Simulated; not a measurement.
# C2H3GaO: one molecule under many settings

Aim: run C2H3GaO under a spread of inputs, and see what each costs and gives.

Method: the settings change from run to run; program: unnamed code, Gaussian basis.

## (1) The geometry

The structure was relaxed beforehand with PBE0-D4 in a triple-zeta def2 set.

SMILES `O[C]1=[CH][GaH]1`, 7 atoms, charge 0, spin multiplicity 1.

Atoms are counted from 1 here; the program's logs count them from 0.

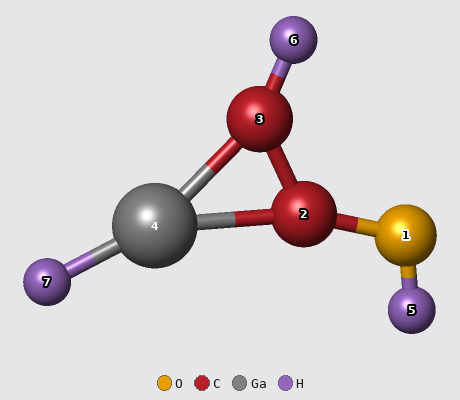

The structure; oxygen amber, carbon red, gallium grey, hydrogen purple; atoms are numbered from 1 in the order of the file.

## (2) B3LYP5/aug-cc-pVTZ

Options: charge -1, multiplicity 2.

in.yaml

```yaml
crystal:
  periodic: [false, false, false]
  atoms:
    - {symbol: O, position_ang: [-1.628413, 0.776848, -0.130510]}
    - {symbol: C, position_ang: [-0.422959, 0.193869, -0.064523]}
    - {symbol: C, position_ang: [0.351876, -0.021206, 1.031830]}
    - {symbol: Ga, position_ang: [1.215112, -0.678152, -0.502316]}
    - {symbol: H, position_ang: [-1.917674, 0.780299, -1.046998]}
    - {symbol: H, position_ang: [0.206443, 0.209610, 2.083923]}
    - {symbol: H, position_ang: [2.256916, -1.329167, -1.417207]}
basis:
  gaussian: {orbitals: aug-cc-pVTZ}
total_charge: -1
magnetization: {spin_polarized: true, initial_magnetization: 1}
hamiltonian: {xc: {name: B3LYP5}}
output: {forces: true}
```

Command:

```
> dft run in.yaml --threads 2 --pin off --events-out ev --progress --plain --max-ram 4352MiB
```

Standard output:

```text
Functional definition: B3LYP5
  name "B3LYP5"
  cite "Stephens, Devlin, Chabalowski & Frisch, J. Phys. Chem. 98, 11623 (1994) doi:10.1021/j100096a001"
  cite "Becke, Phys. Rev. A 38, 3098 (1988) doi:10.1103/PhysRevA.38.3098"
  cite "Lee, Yang & Parr, Phys. Rev. B 37, 785 (1988) doi:10.1103/PhysRevB.37.785"
  cite "Vosko, Wilk & Nusair, Can. J. Phys. 58, 1200 (1980) doi:10.1139/p80-159"
  parameter a0 = 0.2
  parameter ax = 0.72
  parameter ac = 0.81
  exchange = (1 - a0 - ax)*slater_x + ax*b88_x + a0*exact_x
  correlation = (1 - ac)*vwn5_c + ac*lyp_c
1284 factors; their error is unknown
mean field evaluation 1: about -56535.1703 eV, gradient 4.1e1 eV
mean field evaluation 2: about -56497.5033 eV, gradient 7.8e1 eV
mean field evaluation 4: about -56542.8115 eV, gradient 8.9e0 eV
mean field evaluation 8: about -56543.1068 eV, gradient 2.8e-1 eV
mean field evaluation 16: about -56543.2854 eV, gradient 2.9e-3 eV
mean field evaluation 32: about -56543.2661 eV, gradient 2.2e0 eV
mean field evaluation 64: about -56543.3541 eV, gradient 1.6e-1 eV
mean field evaluation 96: about -56542.7619 eV, gradient 1.1e0 eV
mean field evaluation 128: about -56543.3486 eV, gradient 3.6e-1 eV
mean field evaluation 160: about -56543.1113 eV, gradient 8.9e-1 eV
mean field -56543.35488884 eV, -2077.9299657023 hartree, gradient 2.1e-7 eV, S^2 0.750108; 20 other end points of the search recorded, 0 dependent functions left out
the calculation of the forces begins
reference -56543.35506739 eV, -2077.9299722641 hartree; 28, 27 occupied and 238, 239 virtual orbitals, 1284 factors
Total energy: -56543.35506739 eV, -2077.9299722641 hartree
Atom 0 at    -1.628413     0.776848    -0.130510 Å, force    -0.222404     0.128125     0.261546 eV/Å
Atom 1 at    -0.422959     0.193869    -0.064523 Å, force     0.109296    -0.176137     0.219093 eV/Å
Atom 2 at     0.351876    -0.021206     1.031830 Å, force    -0.185818     0.003127     0.310689 eV/Å
Atom 3 at     1.215112    -0.678152    -0.502316 Å, force     0.589274     0.025556    -0.427168 eV/Å
Atom 4 at    -1.917674     0.780299    -1.046998 Å, force    -0.168153     0.083298    -0.380530 eV/Å
Atom 5 at     0.206443     0.209610     2.083923 Å, force     0.005900     0.049197    -0.032068 eV/Å
Atom 6 at     2.256916    -1.329167    -1.417207 Å, force    -0.128095    -0.113166     0.048438 eV/Å
Dipole moment:    -0.447656    -0.472675     1.044908 e Å
```

Run time: 4.2 min. Hardware: 2 threads of Arm Neoverse V1, shared host; peak memory 1.5 GiB.

Largest force 0.728 eV/Å, ⟨S²⟩ 0.750.

## (3) r2SCAN/def2-SVP

This run has multiplicity 3, D3(BJ) with three-body dispersion.

Edit in.yaml of step 2 so:

```diff
@@ -11,6 +11,5 @@
 basis:
-  gaussian: {orbitals: aug-cc-pVTZ}
-total_charge: -1
-magnetization: {spin_polarized: true, initial_magnetization: 1}
-hamiltonian: {xc: {name: B3LYP5}}
+  gaussian: {orbitals: def2-SVP}
+magnetization: {spin_polarized: true, initial_magnetization: 2}
+hamiltonian: {xc: {name: r2SCAN}, dispersion: d3bjatm}
 output: {forces: true}
```

Launched as before.

Standard output:

```text
Functional definition: r2SCAN
  name "r2SCAN"
  cite "Furness, Kaplan, Ning, Perdew & Sun, J. Phys. Chem. Lett. 11, 8208 (2020) doi:10.1021/acs.jpclett.0c02405"
  cite "Furness, Kaplan, Ning, Perdew & Sun, J. Phys. Chem. Lett. 11, 9248 (2020) doi:10.1021/acs.jpclett.0c03077"
  parent r2scan
  parameter k0 = 0.174
  parameter k1 = 0.065
  parameter a1 = 4.9479
  exchange = r2scan_x(k0 = k0, k1 = k1, a1 = a1)
  correlation = r2scan_c
988 factors; their error is unknown
mean field evaluation 1: about -56516.5794 eV, gradient 4.9e1 eV
mean field evaluation 2: about -56433.8904 eV, gradient 1.2e2 eV
mean field evaluation 4: about -56524.8719 eV, gradient 2.3e1 eV
mean field evaluation 8: about -56529.0086 eV, gradient 1.5e0 eV
mean field evaluation 16: about -56528.9802 eV, gradient 9.3e-3 eV
mean field evaluation 32: about -56528.9802 eV, gradient 3.4e-5 eV
mean field evaluation 64: about -56527.2422 eV, gradient 7.2e-1 eV
mean field -56528.98018232 eV, -2077.4017049813 hartree, gradient 9.7e-6 eV, S^2 2.020489; 8 other end points of the search recorded, 0 dependent functions left out
the calculation of the forces begins
reference -56528.98019559 eV, -2077.4017054688 hartree; 28, 26 occupied and 61, 63 virtual orbitals, 988 factors
Total energy: -56529.01120308 eV, -2077.4028449731 hartree
Atom 0 at    -1.628413     0.776848    -0.130510 Å, force     0.642520    -0.465434    -0.993773 eV/Å
Atom 1 at    -0.422959     0.193869    -0.064523 Å, force    -0.586761     1.105606     5.404964 eV/Å
Atom 2 at     0.351876    -0.021206     1.031830 Å, force    -3.305800     1.392181    -1.553571 eV/Å
Atom 3 at     1.215112    -0.678152    -0.502316 Å, force     3.445206    -2.105404    -2.713496 eV/Å
Atom 4 at    -1.917674     0.780299    -1.046998 Å, force    -0.444308     0.143106    -0.496106 eV/Å
Atom 5 at     0.206443     0.209610     2.083923 Å, force     0.476568    -0.187895     0.312642 eV/Å
Atom 6 at     2.256916    -1.329167    -1.417207 Å, force    -0.227426     0.117841     0.039340 eV/Å
Dipole moment:    -0.509736     0.239705    -0.072665 e Å
```

Wall time 22 s (2 threads of Arm Neoverse V1, shared host).

Largest force 5.548 eV/Å, dipole 2.73 D, ⟨S²⟩ 2.020.

## (4) B97M-V/STO-3G

Set apart from the defaults: a grid of angular degree 47.

Edit in.yaml of step 3 so:

```diff
@@ -11,5 +11,3 @@
 basis:
-  gaussian: {orbitals: def2-SVP}
-magnetization: {spin_polarized: true, initial_magnetization: 2}
-hamiltonian: {xc: {name: r2SCAN}, dispersion: d3bjatm}
-output: {forces: true}
+  gaussian: {orbitals: STO-3G, final_grid: {core_spheres: 20, valence_spheres: 16, degree: 47}}
+hamiltonian: {xc: {name: B97M-V}}
```

Same command.

Standard output:

```text
Functional definition: B97M-V
  name "B97M-V"
  cite "Mardirossian & Head-Gordon, J. Chem. Phys. 142, 074111 (2015) doi:10.1063/1.4907719"
  cite "Becke, J. Chem. Phys. 107, 8554 (1997) doi:10.1063/1.475007"
  cite "Vydrov & Van Voorhis, J. Chem. Phys. 133, 244103 (2010) doi:10.1063/1.3521275"
  # Of w^i u^j: cxij and so on, Table III.
  parameter cx00 = 1.000
  parameter cx01 = 1.308
  parameter cx02 = 1.901
  parameter cx10 = 0.416
  parameter cx11 = 3.070
  parameter css00 = 1.000
  parameter css02 = -1.855
  parameter css10 = -5.668
  parameter css32 = -20.497
  parameter css42 = -20.364
  parameter cos00 = 1.000
  parameter cos01 = 1.573
  parameter cos03 = -6.298
  parameter cos10 = 2.535
  parameter cos32 = -6.427
  parameter b = 6.0
  parameter c = 0.01
  gx(w, u) = cx00 + cx01*u + cx02*u^2 + (cx10 + cx11*u)*w
  gss(w, u) = css00 + css02*u^2 + css10*w + (css32*w^3 + css42*w^4)*u^2
  gos(w, u) = cos00 + cos01*u + cos03*u^3 + cos10*w + cos32*w^3*u^2
  exchange = spin_sum(e_x_unif_s*gx(b97_w, b97_u_x))
  correlation = spin_sum(e_c_pw_mod_same_spin*gss(b97_w, b97_u_same))
      + integral(e_c_pw_mod_opposite_spin*gos(b97_w_opposite, b97_u_opposite)) + vv10(b, c)
432 factors; integrals over basis functions are off by at most 5.5e-5 eV
mean field evaluation 1: about -54718.0791 eV, gradient 3.4e2 eV
mean field evaluation 2: about -55372.2847 eV, gradient 1.7e2 eV
mean field evaluation 4: about -55837.5611 eV, gradient 1.0e2 eV
mean field evaluation 8: about -55837.5610 eV, gradient 1.0e2 eV
mean field evaluation 16: about -55872.9478 eV, gradient 2.7e-3 eV
mean field -55872.94779958 eV, -2053.2929595902 hartree, gradient 1.6e-5 eV, S^2 0.000000; 0 other end points of the search recorded, 0 dependent functions left out
reference -55872.94783211 eV, -2053.2929607859 hartree; 27, 27 occupied and 9, 9 virtual orbitals, 432 factors
Total energy: -55872.94783211 eV, -2053.2929607859 hartree
```

Run time: 3 s. Hardware: 2 threads of Arm Neoverse V1, shared host.

## (5) r2SCAN0/cc-pVTZ-DK

Options: relativity set to none.

Edit in.yaml of step 4 so:

```diff
@@ -11,3 +11,4 @@
 basis:
-  gaussian: {orbitals: STO-3G, final_grid: {core_spheres: 20, valence_spheres: 16, degree: 47}}
-hamiltonian: {xc: {name: B97M-V}}
+  gaussian: {orbitals: cc-pVTZ-DK}
+hamiltonian: {xc: {name: r2SCAN0}, pseudopotentials: {relativity: none}}
+output: {forces: true}
```

The command is unchanged.

Standard output:

```text
Functional definition: r2SCAN0
  name "r2SCAN0"
  cite "Bursch, Neugebauer, Ehlert & Grimme, J. Chem. Phys. 156, 134105 (2022) doi:10.1063/5.0086040"
  cite "Furness, Kaplan, Ning, Perdew & Sun, J. Phys. Chem. Lett. 11, 8208 (2020) doi:10.1021/acs.jpclett.0c02405"
  cite "Furness, Kaplan, Ning, Perdew & Sun, J. Phys. Chem. Lett. 11, 9248 (2020) doi:10.1021/acs.jpclett.0c03077"
  parent r2scan
  parameter a = 0.25
  parameter k0 = 0.174
  parameter k1 = 0.065
  parameter a1 = 4.9479
  exchange = (1 - a)*r2scan_x(k0 = k0, k1 = k1, a1 = a1) + a*exact_x
  correlation = r2scan_c
1109 factors; their error is unknown
mean field evaluation 1: about -56236.9536 eV, gradient 6.1e1 eV
mean field evaluation 2: about -56209.8065 eV, gradient 1.1e2 eV
mean field evaluation 4: about -56245.1481 eV, gradient 7.6e0 eV
mean field evaluation 8: about -56245.2831 eV, gradient 3.3e-2 eV
mean field evaluation 16: about -56245.5028 eV, gradient 2.0e-5 eV
mean field -56245.50283979 eV, -2066.9841047911 hartree, gradient 1.0e-5 eV, S^2 0.000000; 0 other end points of the search recorded, 0 dependent functions left out
the calculation of the forces begins
reference -56245.50284959 eV, -2066.9841051514 hartree; 27, 27 occupied and 148, 148 virtual orbitals, 1109 factors
WARN: the results are in doubt because the basis set is contracted for relativity, which is off
Total energy: -56245.50284959 eV, -2066.9841051514 hartree
Atom 0 at    -1.628413     0.776848    -0.130510 Å, force     0.075131    -0.069643    -0.214771 eV/Å
Atom 1 at    -0.422959     0.193869    -0.064523 Å, force     0.127900    -0.083328    -0.136725 eV/Å
Atom 2 at     0.351876    -0.021206     1.031830 Å, force     0.381623    -0.218809    -0.203075 eV/Å
Atom 3 at     1.215112    -0.678152    -0.502316 Å, force     0.348962    -0.221198    -0.327004 eV/Å
Atom 4 at    -1.917674     0.780299    -1.046998 Å, force     0.122595    -0.011125     0.324527 eV/Å
Atom 5 at     0.206443     0.209610     2.083923 Å, force    -0.098591     0.000667    -0.317059 eV/Å
Atom 6 at     2.256916    -1.329167    -1.417207 Å, force    -0.957621     0.603435     0.874107 eV/Å
Dipole moment:     0.076602    -0.094754    -0.376774 e Å
In doubt: the basis set is contracted for relativity, which is off
```

Run time: 6.5 s. Hardware: 2 threads of Arm Neoverse V1, shared host; peak memory 0.4 GiB.

Largest force 1.430 eV/Å, dipole 1.90 D. The log holds a warning on this run.

## (6) wB97X-V/ANO-RCC-VTZP

Options: charge -1, multiplicity 2.

Edit in.yaml of step 5 so:

```diff
@@ -11,4 +11,6 @@
 basis:
-  gaussian: {orbitals: cc-pVTZ-DK}
-hamiltonian: {xc: {name: r2SCAN0}, pseudopotentials: {relativity: none}}
+  gaussian: {orbitals: ANO-RCC-VTZP}
+total_charge: -1
+magnetization: {spin_polarized: true, initial_magnetization: 1}
+hamiltonian: {xc: {name: wB97X-V}}
 output: {forces: true}
```

The command is unchanged.

Standard output:

```text
Functional definition: wB97X-V
  name "wB97X-V"
  cite "Mardirossian & Head-Gordon, Phys. Chem. Chem. Phys. 16, 9904 (2014) doi:10.1039/C3CP54374A"
  cite "Becke, J. Chem. Phys. 107, 8554 (1997) doi:10.1063/1.475007"
  cite "Vydrov & Van Voorhis, J. Chem. Phys. 133, 244103 (2010) doi:10.1063/1.3521275"
  parameter omega = 0.3/bohr
  parameter cx = 0.167
  parameter cx1 = 0.603
  parameter cx2 = 1.194
  parameter css0 = 0.556
  parameter css1 = -0.257
  parameter cos0 = 1.219
  parameter cos1 = -1.850
  parameter b = 6.0
  parameter c = 0.01
  exchange = spin_sum(e_x_unif_sr(omega)*poly(b97_u_x, 1 - cx, cx1, cx2)) + cx*exact_x_sr(omega) + exact_x_lr(omega)
  correlation = spin_sum(e_c_pw_same_spin*poly(b97_u_same, css0, css1))
      + integral(e_c_pw_opposite_spin*poly(b97_u_opposite, cos0, cos1)) + vv10(b, c)
1286 factors; their error is unknown
299 factors; integrals over basis functions are off by at most 3.1e-5 eV
mean field evaluation 1: about -57056.7985 eV, gradient 2.6e1 eV
mean field evaluation 2: about -57056.8449 eV, gradient 3.0e1 eV
mean field evaluation 4: about -57059.6675 eV, gradient 1.7e0 eV
mean field evaluation 8: about -57059.8123 eV, gradient 8.4e-1 eV
mean field evaluation 16: about -57060.4034 eV, gradient 1.5e-3 eV
mean field evaluation 32: about -57059.8439 eV, gradient 4.3e0 eV
mean field -57060.40342727 eV, -2096.9311490217 hartree, gradient 1.8e-5 eV, S^2 0.750389; 6 other end points of the search recorded, 0 dependent functions left out
the calculation of the forces begins
reference -57060.40342946 eV, -2096.9311491019 hartree; 28, 27 occupied and 147, 148 virtual orbitals, 1286 factors
Total energy: -57060.40342946 eV, -2096.9311491019 hartree
Relativity: scalar
Atom 0 at    -1.628413     0.776848    -0.130510 Å, force     1.162151    -0.440347     0.867771 eV/Å
Atom 1 at    -0.422959     0.193869    -0.064523 Å, force    -0.633436     0.287863    -0.158500 eV/Å
Atom 2 at     0.351876    -0.021206     1.031830 Å, force     0.619914    -0.278169     0.178280 eV/Å
Atom 3 at     1.215112    -0.678152    -0.502316 Å, force    -0.420306     0.223479     0.110886 eV/Å
Atom 4 at    -1.917674     0.780299    -1.046998 Å, force    -0.561734     0.098434    -1.174382 eV/Å
Atom 5 at     0.206443     0.209610     2.083923 Å, force    -0.031811     0.019306     0.023297 eV/Å
Atom 6 at     2.256916    -1.329167    -1.417207 Å, force    -0.134779     0.089434     0.152647 eV/Å
Dipole moment:     2.259192    -0.979096     0.872509 e Å
```

Wall time 88 s (2 threads of Arm Neoverse V1, shared host); peak memory 1.1 GiB.

Largest force 1.516 eV/Å, ⟨S²⟩ 0.750.

## (7) r2SCAN/ANO-RCC-VTZP

Set apart from the defaults: atoms shaken by 0.03 Å, high accuracy.

in.yaml

```yaml
crystal:
  periodic: [false, false, false]
  atoms:
    - {symbol: O, position_ang: [-1.613728, 0.809498, -0.138058]}
    - {symbol: C, position_ang: [-0.425004, 0.225707, -0.041192]}
    - {symbol: C, position_ang: [0.384170, -0.094863, 1.030869]}
    - {symbol: Ga, position_ang: [1.271130, -0.679800, -0.467536]}
    - {symbol: H, position_ang: [-1.901711, 0.829166, -1.036825]}
    - {symbol: H, position_ang: [0.146352, 0.197343, 2.079888]}
    - {symbol: H, position_ang: [2.257855, -1.296837, -1.383393]}
basis:
  gaussian: {orbitals: ANO-RCC-VTZP}
hamiltonian: {xc: {name: r2SCAN}}
accuracy: high
output: {forces: true}
```

Same command.

Standard output:

```text
Functional definition: r2SCAN
  name "r2SCAN"
  cite "Furness, Kaplan, Ning, Perdew & Sun, J. Phys. Chem. Lett. 11, 8208 (2020) doi:10.1021/acs.jpclett.0c02405"
  cite "Furness, Kaplan, Ning, Perdew & Sun, J. Phys. Chem. Lett. 11, 9248 (2020) doi:10.1021/acs.jpclett.0c03077"
  parent r2scan
  parameter k0 = 0.174
  parameter k1 = 0.065
  parameter a1 = 4.9479
  exchange = r2scan_x(k0 = k0, k1 = k1, a1 = a1)
  correlation = r2scan_c
3245 factors; integrals over basis functions are off by at most 4.2e-9 eV
mean field evaluation 1: about -57053.0635 eV, gradient 7.4e1 eV
mean field evaluation 2: about -56976.1100 eV, gradient 1.8e2 eV
mean field evaluation 4: about -57063.1555 eV, gradient 2.2e1 eV
mean field evaluation 8: about -57064.4308 eV, gradient 8.3e-1 eV
mean field evaluation 16: about -57064.4296 eV, gradient 2.3e-4 eV
mean field -57064.42957099 eV, -2097.0791070744 hartree, gradient 4.6e-8 eV, S^2 0.000000; 0 other end points of the search recorded, 0 dependent functions left out
the calculation of the forces begins
reference -57064.42957269 eV, -2097.0791071368 hartree; 27, 27 occupied and 148, 148 virtual orbitals, 3245 factors
Total energy: -57064.42957269 eV, -2097.0791071368 hartree
Relativity: scalar
Atom 0 at    -1.613728     0.809498    -0.138058 Å, force    -0.136909     0.316286     1.502138 eV/Å
Atom 1 at    -0.425004     0.225707    -0.041192 Å, force     1.979345    -1.340469    -0.773300 eV/Å
Atom 2 at     0.384170    -0.094863     1.030869 Å, force    -1.727590     1.340917     0.988171 eV/Å
Atom 3 at     1.271130    -0.679800    -0.467536 Å, force    -0.905160     0.421397    -0.092429 eV/Å
Atom 4 at    -1.901711     0.829166    -1.036825 Å, force    -0.110657    -0.038693    -0.933778 eV/Å
Atom 5 at     0.146352     0.197343     2.079888 Å, force     0.545847    -0.504912    -0.452572 eV/Å
Atom 6 at     2.257855    -1.296837    -1.383393 Å, force     0.355122    -0.194528    -0.238230 eV/Å
Dipole moment:     0.055978    -0.059746    -0.371682 e Å
```

It took 3.4 min on 2 threads of Arm Neoverse V1, shared host; peak memory 0.89 GiB.

Largest force 2.513 eV/Å, dipole 1.83 D.

## (8) revPBE/def2-mTZVP

Options: atoms shaken by 0.03 Å, D4 dispersion.

in.yaml

```yaml
crystal:
  periodic: [false, false, false]
  atoms:
    - {symbol: O, position_ang: [-1.579631, 0.765081, -0.075295]}
    - {symbol: C, position_ang: [-0.382533, 0.204431, -0.101036]}
    - {symbol: C, position_ang: [0.330083, -0.030430, 1.076707]}
    - {symbol: Ga, position_ang: [1.183351, -0.688673, -0.503573]}
    - {symbol: H, position_ang: [-1.926673, 0.704509, -1.028585]}
    - {symbol: H, position_ang: [0.223041, 0.228398, 2.084566]}
    - {symbol: H, position_ang: [2.224138, -1.262557, -1.389489]}
basis:
  gaussian: {orbitals: def2-mTZVP}
hamiltonian: {xc: {name: revPBE}, dispersion: d4}
output: {forces: true}
```

Same command.

Standard output:

```text
Functional definition: revPBE
  name "revPBE"
  cite "Zhang & Yang, Phys. Rev. Lett. 80, 890 (1998) doi:10.1103/PhysRevLett.80.890"
  cite "Perdew, Burke & Ernzerhof, Phys. Rev. Lett. 77, 3865 (1996) doi:10.1103/PhysRevLett.77.3865"
  parameter kappa = 1.245
  parameter beta = 0.06672455060314922
  exchange = pbe_x(kappa = kappa, mu = beta*pi^2/3)
  correlation = pbe_c(beta = beta)
1027 factors; their error is unknown
mean field evaluation 1: about -56526.8316 eV, gradient 8.3e1 eV
mean field evaluation 2: about -56421.0798 eV, gradient 2.0e2 eV
mean field evaluation 4: about -56538.3398 eV, gradient 3.6e1 eV
mean field evaluation 8: about -56541.3951 eV, gradient 5.0e-1 eV
mean field evaluation 16: about -56541.3662 eV, gradient 2.3e-3 eV
mean field -56541.36618819 eV, -2077.8568823014 hartree, gradient 1.7e-5 eV, S^2 0.000000; 0 other end points of the search recorded, 0 dependent functions left out
the calculation of the forces begins
reference -56541.36623604 eV, -2077.8568840599 hartree; 27, 27 occupied and 80, 80 virtual orbitals, 1027 factors
Total energy: -56541.77366255 eV, -2077.8718567081 hartree
Atom 0 at    -1.579631     0.765081    -0.075295 Å, force    -2.231953     0.642222    -2.458461 eV/Å
Atom 1 at    -0.382533     0.204431    -0.101036 Å, force     0.180629    -0.205880     2.439538 eV/Å
Atom 2 at     0.330083    -0.030430     1.076707 Å, force     0.814657    -0.485305    -2.905056 eV/Å
Atom 3 at     1.183351    -0.688673    -0.503573 Å, force     0.634266    -0.159160     0.512770 eV/Å
Atom 4 at    -1.926673     0.704509    -1.028585 Å, force     0.208060     0.362939     1.455749 eV/Å
Atom 5 at     0.223041     0.228398     2.084566 Å, force    -0.403677     0.378592     1.686693 eV/Å
Atom 6 at     2.224138    -1.262557    -1.389489 Å, force     0.798017    -0.533410    -0.731235 eV/Å
Dipole moment:    -0.017200    -0.085678    -0.365739 e Å
```

Wall time 1.7 s (2 threads of Arm Neoverse V1, shared host).

Largest force 3.382 eV/Å, dipole 1.81 D.

(Part 1 of 2 ends here.)
